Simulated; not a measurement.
# Selenium (P3_121, 3 atoms a cell): G0W0 against the exchange fraction of its start, part 2 of 2

Aim: G0W0 for Selenium (P3_121, 3 atoms a cell) as the exact-exchange fraction of the start is raised.

G0W0 on a series of starts, plane waves, PAW. Known limits of the many-body steps: not at the basis limit; no spin-orbit coupling.

So far. Step 5 (Start PBE with 50 % screened exact exchange): Against the run with 6×6×4 mesh, 341 empty bands, screening to 150 eV, PAW set soft_1 files on PBE with 40 % screened exact exchange, the gap moves by +0.17 eV, while the start moved by +0.37 eV.

**6. Start PBE with 60 % screened exact exchange**

This step: G0W0 on PBE with a share 0.6 of screened exact exchange (omega 0.2078 1/A), plane waves, PAW; PAW set soft_1.

input.yaml

```yaml
crystal:
  lattice:
    - [4.3662, 0.0, 0.0]
    - [-2.1831, 3.781240118, 0.0]
    - [0.0, 0.0, 4.9536]
  atoms:
    - { symbol: Se, position: [0.2254, 0.0, 0.3333333333] }
    - { symbol: Se, position: [0.0, 0.2254, 0.6666666667] }
    - { symbol: Se, position: [0.7746, 0.7746, 0.0] }
kpoints:
  mp_grid: { grid: [6, 6, 4] }
hamiltonian:
  xc:
    exchange: pbe
    correlation: pbe
    exx: { coeff: 0.6, omega: 0.2078 }
  pseudopotentials: { kind: paw, paw: { folder: soft_1 } }
scf:
  occupations: { method: fixed }
gw:
  n_empty_bands: 341
  ecut_chi: 150.0
  qp_bands: [v2, c2]
  qp_kpoints: band_edges
  screening: { model: contour_deformation }
```

Command:

```
> dft run input.yaml --threads 3 --pin off --max-ram 92160MiB --backend cuda --events-out ev --progress --plain --runs-dir out --devices 1 --max-vram 13GiB
```

Numbers of over 12 decimals in the logs are rounded to 6 here.

The log of the run:

```text
GPUs: using 1 of 1 available (devices: 1).
[...]
GPU FFT provider: cuFFT
GPU libraries: cuBLAS 13.8.2, cuFFT 12.4.0, cuSOLVER 12.3.4
Crystal: 3 atoms, lattice volume = 81.782 Å³
Basis set: ecut = 420 eV, 1583 PW (Γ)
Bands: 29, of which v1, the nominal top of the filled ones, is band 24 counted from 1 (23 counted from 0)
Symmetry: 6 space group operations
[...]
k-points: 24 of 144 (time reversal used)
[...]
1    25      8.8023    -8.9092    -3.5799   -12.2994  0.8197     8.6130     8.6126  root
     1    26      8.8647    -9.8798    -3.5726   -13.3116  0.8116     8.7242     8.7240  root
[...]
23    23      4.9653   -17.7567     1.1155   -16.8337  0.8100     5.1574     5.1578  root
    23    24      4.9653   -17.7567     1.1155   -16.8337  0.8100     5.1574     5.1578  root
    23    25      8.3906   -10.4436    -3.5345   -13.8295  0.8168     8.2421     8.2419  root
    23    26     10.3012    -9.8657    -3.8147   -13.4557  0.8019    10.0771    10.0765  root
[key lines of the parts left out:]
Free energy (F): -16417.747157 eV
Fermi energy:    5.330167 eV
```

The job ended after 88 s (1 × NVIDIA H100 80GB HBM3 (shared by 6 runs) with 3 threads of AMD EPYC 7R13 (Zen 3), shared host; peak memory 2.2 GiB; 1.9 min of CPU time).

Numbers from this step:

| Item | Value |
| --- | --- |
| bands summed | 365 |
| RPA ε∞ on this mesh (eigenvalues) | 4.317, 4.317, 6.309 |
| plane waves in the screening matrix | 351 |
| G0W0 gap on the mesh | 2.767 eV |
| k of the valence top | 0, -0.5, -0.5 |
| k of the conduction bottom | 0.3333, 0.3333, -0.5 |
| starting gap on the mesh | 3.060 eV |
| least direct G0W0 gap on the computed points | 3.084 eV |

Against the run with 6×6×4 mesh, 341 empty bands, screening to 150 eV, PAW set soft_1 files on PBE with 50 % screened exact exchange, the gap moves by +0.17 eV, while the start moved by +0.39 eV.

**7. Start PBE with 90 % screened exact exchange**

This step: G0W0 on PBE with a share 0.9 of screened exact exchange (omega 0.2078 1/A), plane waves, PAW; PAW set soft_1.

input.yaml, as its differences from that of step 6:

```diff
@@ -15,3 +15,3 @@
     correlation: pbe
-    exx: { coeff: 0.6, omega: 0.2078 }
+    exx: { coeff: 0.9, omega: 0.2078 }
   pseudopotentials: { kind: paw, paw: { folder: soft_1 } }
```

The log of the run:

```text
GPUs: using 1 of 1 available (devices: 1).
[...]
GPU FFT provider: cuFFT
GPU libraries: cuBLAS 13.8.2, cuFFT 12.4.0, cuSOLVER 12.3.4
Crystal: 3 atoms, lattice volume = 81.782 Å³
Basis set: ecut = 420 eV, 1583 PW (Γ)
Bands: 29, of which v1, the nominal top of the filled ones, is band 24 counted from 1 (23 counted from 0)
Symmetry: 6 space group operations
[...]
k-points: 24 of 144 (time reversal used)
[...]
1    25      9.2996    -8.4600    -3.4271   -11.4685  0.8456     8.8822     8.8811  root
     1    26      9.3490    -9.5235    -3.4017   -12.5669  0.8392     8.9916     8.9908  root
[...]
23    23      4.2052   -17.8428     1.0106   -17.5579  0.8367     4.9278     4.9309  root
    23    24      4.2052   -17.8428     1.0106   -17.5579  0.8367     4.9278     4.9309  root
    23    25      8.9366   -10.0962    -3.4230   -13.1017  0.8424     8.5202     8.5191  root
    23    26     10.9167    -9.4750    -3.6105   -12.5600  0.8316    10.3933    10.3911  root
[key lines of the parts left out:]
Free energy (F): -16423.501707 eV
Fermi energy:    4.634239 eV
```

It took 1.8 min on 1 × NVIDIA H100 80GB HBM3 (shared by 6 runs) with 3 threads; peak memory 2.2 GiB.

This step gave:

- bands summed: 365
- RPA ε∞ on this mesh (eigenvalues): 3.535, 3.535, 4.966
- plane waves in the screening matrix: 351
- G0W0 gap on the mesh: 3.245 eV
- k of the valence top: 0, -0.5, -0.5
- k of the conduction bottom: 0.3333, 0.3333, -0.5
- starting gap on the mesh: 4.276 eV
- least direct G0W0 gap on the computed points: 3.588 eV

Against the run with 6×6×4 mesh, 341 empty bands, screening to 150 eV, PAW set soft_1 files on PBE with 60 % screened exact exchange, the gap moves by +0.48 eV, while the start moved by +1.22 eV.

**8. The series**

All with 6×6×4 mesh, 341 empty bands, screening to 150 eV, PAW set soft_1 files. The hybrids mix exact exchange into PBE, at short range alone; the row at zero is PBE. Times are wall times on 1 × NVIDIA H100 80GB HBM3 (shared by 6 runs) with 3 threads of AMD EPYC 7R13 (Zen 3), shared host, good to a factor of about two.

```csv
exact-exchange fraction,starting gap (eV),G0W0 gap (eV),shift (eV),mean RPA ε∞,time
0,1.02,1.72,+0.69,10.66,72 s
0.35,2.12,2.34,+0.21,6.37,76 s
0.4,2.30,2.42,+0.12,6.03,90 s
0.5,2.67,2.60,−0.08,5.45,2 min
0.6,3.06,2.77,−0.29,4.98,88 s
0.9,4.28,3.25,−1.03,4.01,1.8 min
```

How the two edges are built up, in eV (the quasiparticle level is the starting level plus Σx plus Σc less Vxc):

```csv
run,edge,start,Σx,Σc,Vxc,Z,QP
PBE,valence top,6.53,-17.31,1.09,-15.67,0.74,5.98
PBE,conduction bottom,7.55,-11.33,-3.59,-15.06,0.74,7.69
PBE with 90 % screened exact exchange,valence top,4.63,-17.84,0.89,-17.59,0.84,5.27
PBE with 90 % screened exact exchange,conduction bottom,8.94,-10.10,-3.42,-13.10,0.84,8.52
```

For a hybrid start, Vxc holds its share of exact exchange. Where G0W0 reorders the edges (PBE with 90 % screened exact exchange), the two states listed lie further apart at the start than the starting gap.

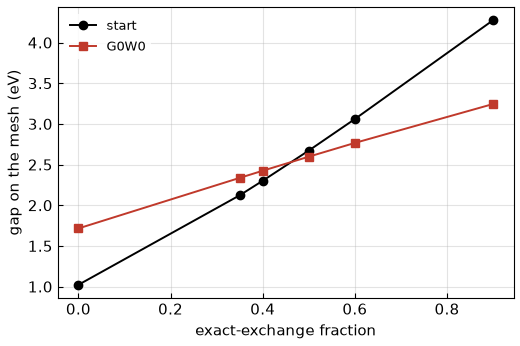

Starting and G0W0 gaps against the exact-exchange fraction.

**9. Summary of results**

| Quantity | Value |
| --- | --- |
| PBE | start 1.02 eV, G0W0 1.72 eV |
| PBE with 35 % screened exact exchange | start 2.12 eV, G0W0 2.34 eV |
| PBE with 40 % screened exact exchange | start 2.30 eV, G0W0 2.42 eV |
| PBE with 50 % screened exact exchange | start 2.67 eV, G0W0 2.60 eV |
| PBE with 60 % screened exact exchange | start 3.06 eV, G0W0 2.77 eV |
| PBE with 90 % screened exact exchange | start 4.28 eV, G0W0 3.25 eV |
| known limits | not at the basis limit; no spin-orbit coupling |

From 0 to 0.9 the starting gap changes by +3.25 eV and the G0W0 gap by +1.53 eV, while the mean ε∞ goes from 10.66 to 4.01. The correction changes sign near 0.46, where start and G0W0 agree at about 2.53 eV. Against experiment, by G0W0@PBE: the gap of 1.72 eV lies +0.04 eV from the measured 1.68 eV (electronic, 78 K, 2023); the gap of 1.72 eV lies −0.23 eV from the measured 1.95 ± 0.04 eV (optical, 2017). An exciton line or allowed optical edge lies below the quasiparticle gap by the binding energy; a forbidden edge can push the onset above it. The fundamental gap at the top of the series is 3.25 eV. These are gaps on a coarse mesh. The calculation has static nuclei and no excitons; a measured gap holds zero-point and thermal motion, which mostly lowers it. Bands and cutoff are finite, so the gap is not at the basis limit. The miss can reach some tenths of an eV and take either sign; the mesh is an error of its own. The many-body steps are scalar-relativistic: spin-orbit coupling is not in them.

[Paths, hosts, dates, memory and timing lines, banners, echoed tables and standing remarks are left out of the program output.]

[Logs are printed without paths, hosts, clocks, repeated set-up lines and the standing remarks that a program may print on its own settings, such as how far it seeks lower states.]

[Runs of the session that timed out or met a known fault of the program may be left out.]

[Cells called generated may have been cut or substituted from an entry of the Crystallography Open Database or the Materials Project.]

[Hosts, paths, dates, database ids (printed as entryN), source tags and the programs' standing remarks are cut or masked in the printed files.]
